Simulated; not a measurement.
Si: single-point calculation

The run: single-point calculation of Si (slab, 12 atoms in the cell). Method and program: DFT, r2SCAN, plane waves, PAW, no spin polarisation.

The structure derives from an entry of the Crystallography Open Database. Figures and captions count atoms from 1; the log counts them from 0 in places.

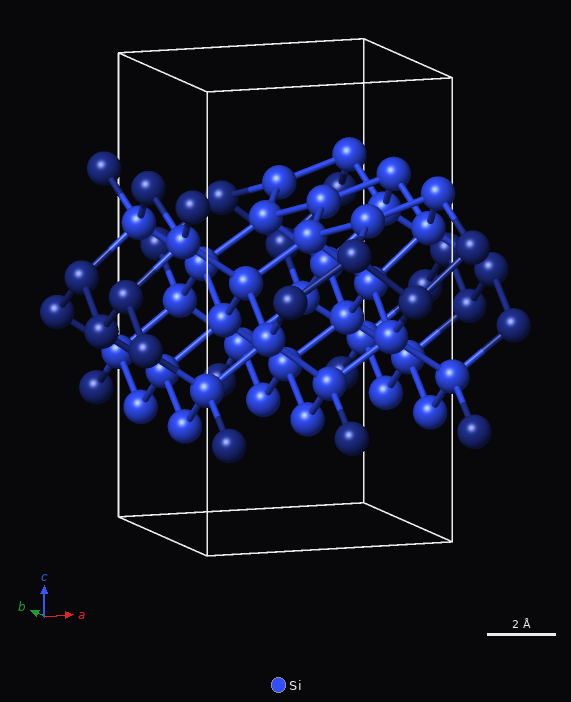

*The structure (ball-and-stick view of the 1 × 2 repeat of the cell, with the vacuum cut short, seen slightly off an axis; neighbours outside the cell are drawn fainter). An atom can appear more than once, as a periodic image.*

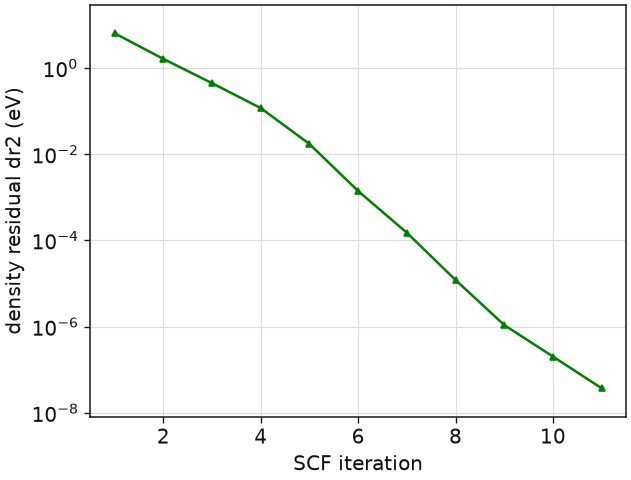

*Convergence of the self-consistent field: density residual dr2 against the SCF iteration.*

The residual falls at every step.

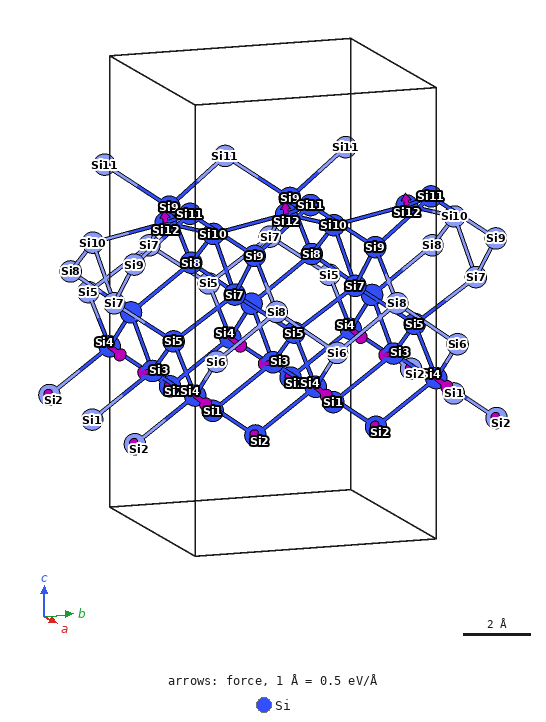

*Forces on the atoms as pink arrows (ball-and-stick view of the 1 × 2 repeat of the cell, with the vacuum cut short, seen slightly off an axis; neighbours outside the cell are drawn fainter; atoms are numbered from 1 in the order of the input); the smallest are left out.*

The largest act on Si4 (0.65 eV/Å); Si3 (0.58 eV/Å); Si12 (0.20 eV/Å). The geometry is not a stationary point of this energy.

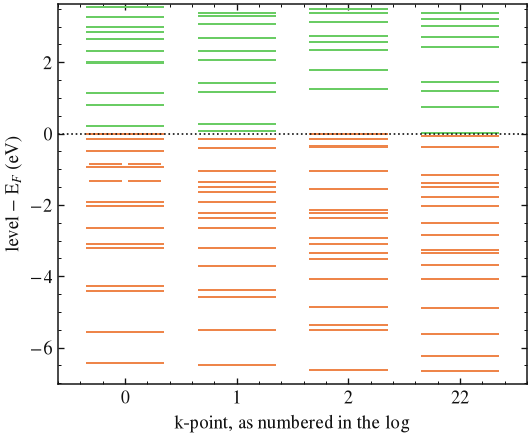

*Kohn–Sham levels near the Fermi level (dotted) at the few k-points that the log prints; levels within 0.02 eV of each other stand side by side.*

The system is metallic on the full mesh.

The input that produced these results follows, with the program's output.

The input
```yaml
crystal:
  lattice:
    - [7.6834336566, 0.0, 0.0]
    - [0.0, 3.8417168283, 0.0]
    - [0.0, 0.0, 21.7912600517]
  atoms:
    - { symbol: Si, position: [0.5, 0.5, 0.3441746821] }
    - { symbol: Si, position: [0.0, 0.5, 0.3441746821] }
    - { symbol: Si, position: [0.5, 0.0, 0.4065048092] }
    - { symbol: Si, position: [0.0, 0.0, 0.4065048092] }
    - { symbol: Si, position: [0.7500089499, -0.0011698034, 0.4655146166] }
    - { symbol: Si, position: [0.2500528853, -0.0005916145, 0.4716644056] }
    - { symbol: Si, position: [0.7596306874, 0.4989981176, 0.5259685242] }
    - { symbol: Si, position: [0.2492641181, 0.4993721148, 0.5354260872] }
    - { symbol: Si, position: [-0.0071207905, 0.4990821547, 0.5966088405] }
    - { symbol: Si, position: [0.510161083, 0.4990709453, 0.5940644078] }
    - { symbol: Si, position: [-0.0588082557, -0.0009642455, 0.6583638184] }
    - { symbol: Si, position: [0.6552032814, -0.0010064894, 0.6256980685] }
kpoints:
  mp_grid: { grid: [5, 9, 1] }
hamiltonian:
  xc: r2scan
  pseudopotentials: { kind: paw, source: dft }
scf:
  occupations: { method: gaussian, width: 0.05 }
output:
  forces: true
  eigenvalues: true
efield:
  axis: 3
  dipole_correction: true
  ramp_width: 0.04
```

Launch command:
```bash
dft run input.yaml --threads 2 --pin off --max-ram 5120MiB --backend cpu --events-out ev --progress --plain --runs-dir out
```

The program's output
```
Engine: dft, aarch64-unknown-linux-gnu
Pseudopotentials: kind: paw
Pseudopotential: Si, paw, valence charge 4, recommended cutoff 580 eV (meta_gga), Si.paw
Functional definition: r2SCAN
  parameter k0 = 0.174
  parameter k1 = 0.065
  parameter a1 = 4.9479
  exchange = r2scan_x(k0 = k0, k1 = k1, a1 = a1)
  correlation = r2scan_c
Crystal: 12 atoms, lattice volume = 643.225 Å³
Basis set: ecut = 580 eV, 20401 PW (Γ), exchange–correlation on 256×128×720 points (64 copies of the dense FFT grid, shifted against one another)
Bands: 36, of which v1, the nominal top of the filled ones, is band 24 counted from 1 (23 counted from 0)
Symmetry: 1 space group operations
Space group: P1 (ITA 1), of the structure as read, at distance tolerance 8.6e-5 Å
k-points: 23 of 45 (time reversal used)
Non-local potential: Si, projectors of the file, l = 0: 2, l = 1: 3, l = 2: 1
PAW form: soft (Blöchl's): semilocal exchange-correlation on the pseudo side does not see the compensation charge
PAW frozen core: Si, all of its file regenerated for the run's functional, with its waves, projectors, charges, couplings and local potential (the file was generated under x = pbe(κ = 0.804, μ = 0.2195149727645171), c = pbe(β = 0.06672455060314922))
PAW one-centre angular grid: Si, 302 points (default); XC on 160 Gauss nodes
Initial density: superposition of atomic densities (neutral atoms: chi_scale 0, normalization atom)
Initial wavefunctions: pseudopotential atomic-orbital guess
Functional: x = r2scan, c = r2scan; τ floored in thin density (d = 2e-4 eV/Å³)
SCF iter   1: F=—  HF=-7670.047843 eV  |F-HF|=—  |Δ(HF+E_count)|=         —  Δρ=2.61e-2  dr2=6.36e0  dr2_τ=8.42e-2  ethr=3.10e-3  p=0.000 e·Å  D=3.54e-8 V/Å  ΔV_dip=-0.00 eV  dr2_dipole=1.01e-6  V_vac-E_F(+/−)=6.45/6.45 eV  ⟨swp⟩=11.1  Hψ=6195  notcnv=0  defer=20
efield: sawtooth ramp at fractional position 0.9813 (placed from the atoms, in the widest stretch of the axis that holds none; the zero of the levels goes with the place), width 0.0400; the density the first Hamiltonian is built on has a dipole p = 0.000 e·Å; the dipole correction subtracts the counter field D = 3.54e-8 V/Å, which shifts the + side's vacuum level by -0.00 eV against the − side's; the planar-averaged density in the ramp window peaks in size at 5.4e-8 e/Å³
preconditioner: auto → LDOS  [insulator: Δε(μ)=0.062 eV  Ē_g=7.817 eV  σ=0.050 eV  W_gap=0.57  n_scr=54 (ndim 8)  ℏωp=10.1 eV  f_vac=0.505  D(μ)=5.63/eV (n_scr^D=22)  ε∞_Penn≈2.7  β→1.0]
SCF iter   2: F=—  HF=-7669.478877 eV  |F-HF|=—  |Δ(HF+E_count)|=   5.69e-1  Δρ=7.42e-3  dr2=1.62e0  dr2_τ=6.62e-3  ethr=3.10e-3  p=0.267 e·Å  D=7.51e-2 V/Å  ΔV_dip=-1.64 eV  dr2_dipole=6.26e-1  V_vac-E_F(+/−)=4.56/6.19 eV  ⟨swp⟩=4.0  Hψ=1969  notcnv=0  defer=141
SCF iter   3: F=—  HF=-7669.348594 eV  |F-HF|=—  |Δ(HF+E_count)|=   1.30e-1  Δρ=3.35e-3  dr2=4.43e-1  dr2_τ=9.16e-4  ethr=3.10e-3  p=0.157 e·Å  D=4.41e-2 V/Å  ΔV_dip=-0.96 eV  dr2_dipole=6.98e-2  V_vac-E_F(+/−)=5.09/6.05 eV  ⟨swp⟩=3.1  Hψ=1246  notcnv=0  defer=141
SCF iter   4: F=—  HF=-7669.311905 eV  |F-HF|=—  |Δ(HF+E_count)|=   3.67e-2  Δρ=1.55e-3  dr2=1.17e-1  dr2_τ=1.74e-4  ethr=9.23e-4  p=0.152 e·Å  D=4.29e-2 V/Å  ΔV_dip=-0.93 eV  dr2_dipole=4.75e-2  V_vac-E_F(+/−)=4.96/5.89 eV  ⟨swp⟩=3.0  Hψ=1248  notcnv=0  defer=144
SCF iter   5: F=—  HF=-7669.299893 eV  |F-HF|=—  |Δ(HF+E_count)|=   1.20e-2  Δρ=6.31e-4  dr2=1.72e-2  dr2_τ=3.10e-5  ethr=2.43e-4  p=0.128 e·Å  D=3.60e-2 V/Å  ΔV_dip=-0.79 eV  dr2_dipole=4.42e-3  V_vac-E_F(+/−)=4.98/5.77 eV  ⟨swp⟩=2.6  Hψ=1174  notcnv=0  defer=144
SCF iter   6: F=—  HF=-7669.298243 eV  |F-HF|=—  |Δ(HF+E_count)|=   1.65e-3  Δρ=1.88e-4  dr2=1.39e-3  dr2_τ=2.33e-6  ethr=3.59e-5  p=0.115 e·Å  D=3.22e-2 V/Å  ΔV_dip=-0.70 eV  dr2_dipole=1.85e-4  V_vac-E_F(+/−)=5.00/5.70 eV  ⟨swp⟩=2.7  Hψ=1177  notcnv=0  defer=138
SCF iter   7: F=—  HF=-7669.298301 eV  |F-HF|=—  |Δ(HF+E_count)|=   5.83e-5  Δρ=6.94e-5  dr2=1.50e-4  dr2_τ=6.79e-7  ethr=2.89e-6  p=0.110 e·Å  D=3.09e-2 V/Å  ΔV_dip=-0.67 eV  dr2_dipole=2.14e-8  V_vac-E_F(+/−)=5.00/5.68 eV  ⟨swp⟩=2.9  Hψ=1296  notcnv=0  defer=138
SCF iter   8: F=—  HF=-7669.298306 eV  |F-HF|=—  |Δ(HF+E_count)|=   4.97e-6  Δρ=2.39e-5  dr2=1.20e-5  dr2_τ=6.64e-8  ethr=3.13e-7  p=0.109 e·Å  D=3.07e-2 V/Å  ΔV_dip=-0.67 eV  dr2_dipole=7.09e-8  V_vac-E_F(+/−)=5.00/5.67 eV  ⟨swp⟩=2.1  Hψ=1131  notcnv=0  defer=138
SCF iter   9: F=—  HF=-7669.298330 eV  |F-HF|=—  |Δ(HF+E_count)|=   2.38e-5  Δρ=8.50e-6  dr2=1.08e-6  dr2_τ=5.05e-9  ethr=2.50e-8  p=0.109 e·Å  D=3.06e-2 V/Å  ΔV_dip=-0.67 eV  dr2_dipole=2.68e-8  V_vac-E_F(+/−)=5.00/5.67 eV  ⟨swp⟩=2.4  Hψ=1357  notcnv=0  defer=138
SCF iter  10: F=—  HF=-7669.298331 eV  |F-HF|=—  |Δ(HF+E_count)|=   5.30e-7  Δρ=3.44e-6  dr2=2.01e-7  dr2_τ=9.22e-10  ethr=2.25e-9  p=0.109 e·Å  D=3.06e-2 V/Å  ΔV_dip=-0.67 eV  dr2_dipole=4.40e-9  V_vac-E_F(+/−)=5.00/5.67 eV  ⟨swp⟩=2.1  Hψ=1189  notcnv=0  defer=138
SCF iter  11: F=-7669.298331 eV  HF=-7669.298331 eV  |F-HF|=1.23e-8  |Δ(HF+E_count)|=   5.36e-8  Δρ=1.33e-6  dr2=3.69e-8  dr2_τ=1.49e-10  ethr=2.08e-10  p=0.109 e·Å  D=3.06e-2 V/Å  ΔV_dip=-0.67 eV  dr2_dipole=1.67e-10  V_vac-E_F(+/−)=5.00/5.67 eV  ⟨swp⟩=22.2  Hψ=6615  notcnv=0
SCF 1 converged in 11 iterations: F = -7669.298331 eV  dr2 = 3.69e-8
  greatest PAW one-centre occupation: 0.565 electrons in one spin orbital (limit 2), on the Si atom at site 0 (counted from 0), in its partial waves of l = 0
SCF converged after 11 iterations
Free energy (F): -7669.298331 eV
Harris-Foulkes:  -7669.298331 eV  (|F-HF|=1.23e-8)
Internal energy: -7669.290309 eV  (E = F + TS)
E sigma→0 (E₀):  -7669.294320 eV
Entropy (-TS):   -0.008022 eV (-0.668 meV/atom)
Fermi energy:    -1.035914 eV
Dipole field:    D = 0.030568 V/Å  (p = 0.108661 e·Å, saw-weighted, corrected)
Work function:   Φ+ = 5.0025 eV   Φ− = 5.6687 eV
Levels:          The Fermi level and band energies are counted from a zero that moves with the ramp; work functions are not
--- Per-component energies (eV) ---
  E_band       = -284.739963
  E_kinetic    = 494.532602
  E_local      = -10614.509768  (includes V_loc(G=0)·N_el)
  E_nonlocal   = 308.627253
  E_hartree    = 5057.284211
  E_xc         = -637.992651
  E_vxc        = -555.611532  (∫ρ·V_xc dr)
  E_paw        = -6210.754994  (= ΣΔE_a)
  E_vpaw       = -56.114039  (= ΣTr[D̂ρ^β])
  E_aug_tail   = -0.000027  (compensation charges beyond the density's cutoff)
  E_vtau       = 23.653412  (kinetic-family band-sum trace: ∫τ·v_τ [+ j·A + Jᵃ·Aᵃ] dr)
  E_efield     = 0.001661  (sawtooth field / dipole correction)
  E_vefield    = 0.111402  (∫n·V_field dr)
  E_ewald      = 3933.521405
  E_smearing   = -0.008022  (= −TS)
  E_closure    = -0.000000  (closes the sum)
  Σ components = -7669.298331   (vs F -7669.298331, Δ=0.00e0)
--- Forces (eV/Å), atoms counted from 1 ---
  atom   1  Si     0.07848228    -0.00209674     0.05347875
  atom   2  Si    -0.15224268    -0.00140681     0.03410935
  atom   3  Si    -0.56419454     0.00012033    -0.14532193
  atom   4  Si     0.64852586    -0.00089005    -0.05125574
  atom   5  Si     0.02734321     0.00767053    -0.05169284
  atom   6  Si    -0.00487671     0.00086867    -0.00078541
  atom   7  Si     0.01346922    -0.00463497    -0.05969012
  atom   8  Si     0.00321758    -0.00061532     0.02339339
  atom   9  Si     0.01985273    -0.00143321     0.01480841
  atom  10  Si     0.08578117    -0.00155785     0.04103334
  atom  11  Si    -0.08298659     0.00220781    -0.04296962
  atom  12  Si    -0.07237486     0.00176379     0.18489524
  max |Σ_I F_I| component: 3.83e-6 eV/Å
--- Band table (eV; the first three rows and the last of 23) ---
  k-point 0: bands = ["-13.5007", "-12.2191", "-11.3031", "-10.8517", "-10.5845", "-10.1565", "-8.0692", "-7.4741", "-6.5931", "-5.4529", "-5.3149", "-4.2368", "-4.1413", "-3.6923", "-3.0564", "-2.9475", "-2.3689", "-2.3535", "-1.9733", "-1.8868", "-1.8791", "-1.5295", "-1.1815", "-1.0549", "-0.8142", "-0.2409", "0.1065", "0.9438", "0.9654", "1.2789", "1.6302", "1.8242", "1.9394", "2.2327", "2.5046", "2.6432"]
  k-point 1: bands = ["-13.3844", "-12.1119", "-11.1909", "-10.7376", "-10.4701", "-10.0518", "-8.0836", "-7.5141", "-6.5528", "-5.6285", "-5.4141", "-4.7456", "-4.2537", "-3.6803", "-3.3989", "-3.2699", "-2.9584", "-2.6878", "-2.5345", "-2.3932", "-2.0945", "-1.4529", "-1.1879", "-0.9547", "-0.7787", "0.1401", "0.3703", "1.0294", "1.2813", "1.6515", "2.0274", "2.2550", "2.3335", "2.6848", "2.7506", "2.9193"]
  k-point 2: bands = ["-13.0395", "-11.8013", "-10.8612", "-10.4010", "-10.1335", "-9.7715", "-8.3253", "-7.6665", "-6.5345", "-6.4078", "-5.9136", "-5.1201", "-4.5441", "-4.3810", "-4.1468", "-3.9534", "-3.4124", "-3.2662", "-3.1722", "-2.5875", "-2.0881", "-1.4144", "-1.3706", "-1.1749", "-1.0611", "0.2150", "0.7472", "1.3088", "1.5366", "1.7134", "2.1023", "2.3344", "2.4709", "2.6630", "3.0410", "3.3881"]
  k-point 22: bands = ["-13.1977", "-12.2166", "-11.7598", "-10.9986", "-9.9749", "-9.7185", "-7.7031", "-7.2615", "-6.6546", "-5.9408", "-5.1222", "-4.7207", "-4.3857", "-4.3120", "-3.8929", "-3.5394", "-3.0748", "-2.8193", "-2.5377", "-2.4237", "-2.2038", "-1.4114", "-1.1012", "-1.0075", "-0.2912", "0.1625", "0.3971", "1.3939", "1.6843", "1.9692", "2.1903", "2.3546", "2.6499", "2.8669", "3.0307", "3.1652"]
```

Summary

| quantity | value |
| --- | --- |
| outcome | converged |
| electrons treated | 48 |
| free energy | −7669.2983 eV |
| Fermi energy | −1.036 eV |
| gap on the k-point mesh | none (metallic) |
| largest force (length of the vector) | 0.651 eV/Å |
| hardware | 2 threads of Arm Neoverse V1, 24 GiB of memory available, shared host |
| wall time | 1.7 min (CPU time 3.4 min) |
| peak memory | 2.4 GiB |

Notes

Settings chosen away from the usual ones: hamiltonian.pseudopotentials set to {"kind": "paw", "source": "dft"}; hamiltonian.xc set to r2scan (from pbesol); basis.ecutwfc removed.
